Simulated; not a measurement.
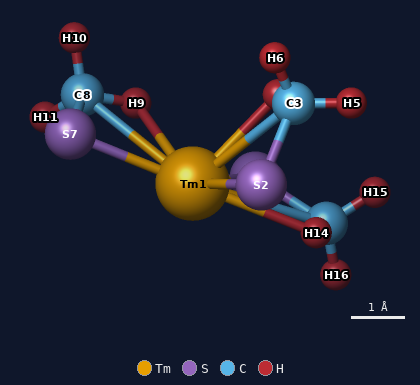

Figure 1. The input geometry (ball-and-stick view, seen at a tilt; atoms are numbered from 1 in the order of the input). Sticks mark near contacts. Bond lengths as drawn: C–H 1.11 to 1.13 Å, C–S 1.84 Å, C–Tm 2.87 to 3.03 Å, H–Tm 2.40 to 2.60 Å and S–Tm 2.55 to 2.57 Å.

# Single-point calculation, with input and output: C$_{3}$H$_{9}$S$_{3}$Tm

C$_{3}$H$_{9}$S$_{3}$Tm (Tm(SMe)3), multiplicity 3, computed with UKS PBE0-D4/def2-TZVP.

The geometry comes from this level: PBE-D4/def2-SVP.

**What the program printed**
```
Functional definition: PBE0
  name "PBE0"
  cite "Adamo & Barone, J. Chem. Phys. 110, 6158 (1999) doi:10.1063/1.478522"
  cite "Perdew, Burke & Ernzerhof, Phys. Rev. Lett. 77, 3865 (1996) doi:10.1103/PhysRevLett.77.3865"
  parent pbe
  parameter a = 0.25
  parameter kappa = 0.804
  parameter beta = 0.06672455060314922
  exchange = (1 - a)*pbe_x(kappa = kappa, mu = beta*pi^2/3) + a*exact_x
  correlation = pbe_c(beta = beta)
these checks for a lower state are left out or cut short: starts
2555 factors; their error is unknown
mean field evaluation 1: about -65290.6826 eV, gradient 1.2e2 eV
mean field evaluation 2: about -65294.8727 eV, gradient 5.4e0 eV
mean field evaluation 4: about -65295.4827 eV, gradient 8.0e-1 eV
mean field evaluation 8: about -65295.6245 eV, gradient 2.0e-2 eV
mean field evaluation 16: about -65295.6248 eV, gradient 4.6e-5 eV
mean field -65295.62479342 eV, -2399.5699521941 hartree, gradient 6.8e-6 eV, S^2 2.002047; 0 other end points of the search recorded, 0 dependent functions left out
reference -65295.62484375 eV, -2399.5699540438 hartree; 59, 57 occupied and 295, 297 virtual orbitals, 2555 factors
Total energy: -65296.02386637 eV, -2399.5846178545 hartree
Checks for a lower state left out: starts
```

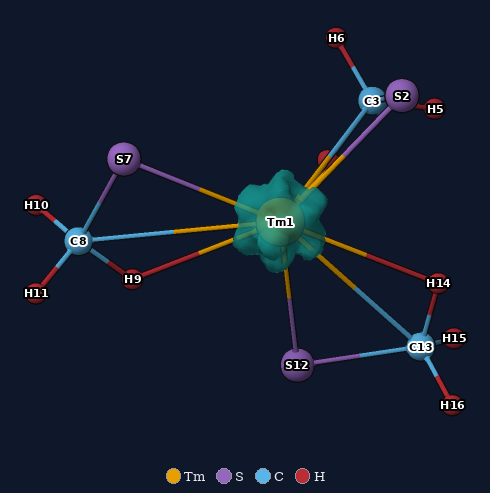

Figure 2. Isosurfaces of the spin density at +0.2 (teal) and −0.2 e/Å³ (pink), seen at a tilt. The unpaired spin (2 electrons) lies mostly on Tm1 (about 2.0), in electrons by Hirshfeld's partition. Only one sign reaches the isovalue.

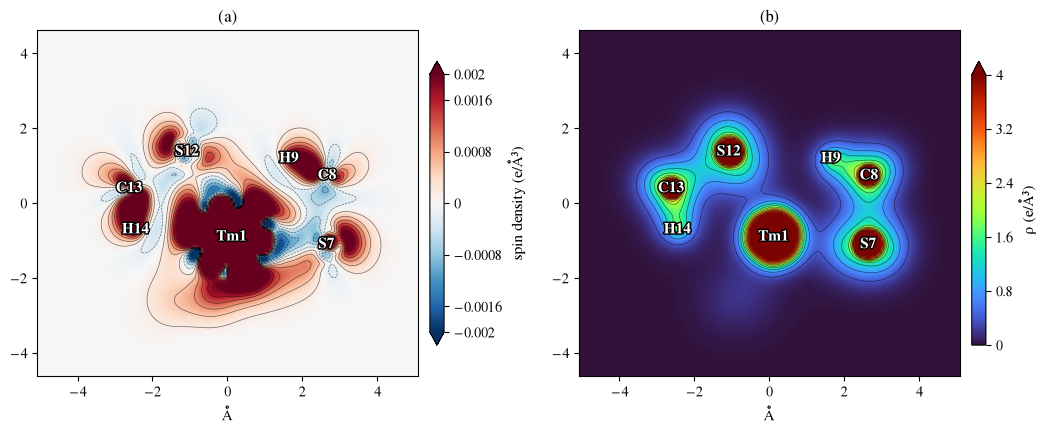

Figure 3. (a) spin density; (b) total electron density on the plane of atoms C8, Tm1 and C13. The plane passes through Tm, S, C and H nuclei. C–S (1.84 Å): ρ at the midpoint is about 1.1 e/Å³. C–H (1.12 Å): ρ at the midpoint is about 1.8 e/Å³. C–Tm (3.02 Å): ρ at the midpoint is about 0.15 e/Å³. The unpaired spin (2 electrons) lies mostly on Tm1 (about 2.0), in electrons by Hirshfeld's partition.

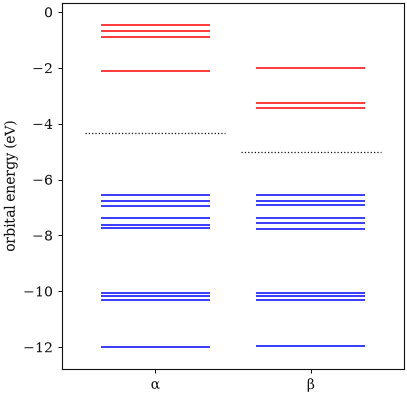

Figure 4. Orbital energies near the frontier for α and β spins; the dotted line parts filled from empty levels, and levels within 0.02 eV of each other stand side by side. α: highest filled −6.56 eV, lowest empty −2.11 eV, 4.45 eV apart; β: highest filled −6.56 eV, lowest empty −3.44 eV, 3.12 eV apart.

The run was set up as follows.

**Input file**
```yaml
crystal:
  periodic: [false, false, false]
  atoms:
    - {symbol: Tm, position_ang: [0.169849, 0.773137, 0.753199]}
    - {symbol: S, position_ang: [2.664313, 0.158541, 0.695381]}
    - {symbol: C, position_ang: [2.083853, -0.632175, -0.861119]}
    - {symbol: H, position_ang: [0.962015, -0.666962, -0.998020]}
    - {symbol: H, position_ang: [2.394969, -1.695177, -0.893390]}
    - {symbol: H, position_ang: [2.498719, -0.108680, -1.744384]}
    - {symbol: S, position_ang: [-0.240288, 3.120894, -0.153035]}
    - {symbol: C, position_ang: [-1.785304, 2.420356, -0.870491]}
    - {symbol: H, position_ang: [-1.897728, 1.312244, -0.724994]}
    - {symbol: H, position_ang: [-1.809007, 2.600545, -1.963036]}
    - {symbol: H, position_ang: [-2.678388, 2.887038, -0.410036]}
    - {symbol: S, position_ang: [-1.642080, -1.042539, 0.657563]}
    - {symbol: C, position_ang: [-0.390243, -2.102244, 1.493891]}
    - {symbol: H, position_ang: [0.603146, -1.597321, 1.651362]}
    - {symbol: H, position_ang: [-0.176706, -2.999911, 0.879794]}
    - {symbol: H, position_ang: [-0.757110, -2.427765, 2.487295]}
basis:
  gaussian: {orbitals: def2-TZVP, initial_orbitals: start.molden}
magnetization: {spin_polarized: true, initial_magnetization: 2}
hamiltonian: {xc: pbe0, dispersion: d4}
scf: {omitted_lower_state_checks: [starts]}
output: {orbitals: {seedname: orbitals}}
```

Launch command:
```bash
dft run in.yaml --threads 4 --pin off --events-out ev --progress --plain --max-ram 9574MiB
```

**Results in brief**

```json
{"quantity": "outcome", "value": "converged"}
{"quantity": "total energy", "value": "−65296.0239 eV"}
{"quantity": "mean-field energy", "value": "−65295.6248 eV"}
{"quantity": "dispersion energy", "value": "−0.3990 eV"}
{"quantity": "⟨S²⟩", "value": "2.002"}
{"quantity": "SCF solution under orbital rotations", "value": "stable"}
{"quantity": "HOMO (either spin)", "value": "−6.56 eV"}
{"quantity": "LUMO (either spin)", "value": "−3.44 eV"}
{"quantity": "hardware", "value": "4 threads of Arm Neoverse V1, 23 GiB of memory available, shared host"}
{"quantity": "wall time", "value": "7.1 min (CPU time 28 min)"}
{"quantity": "peak memory", "value": "2.6 GiB"}
```
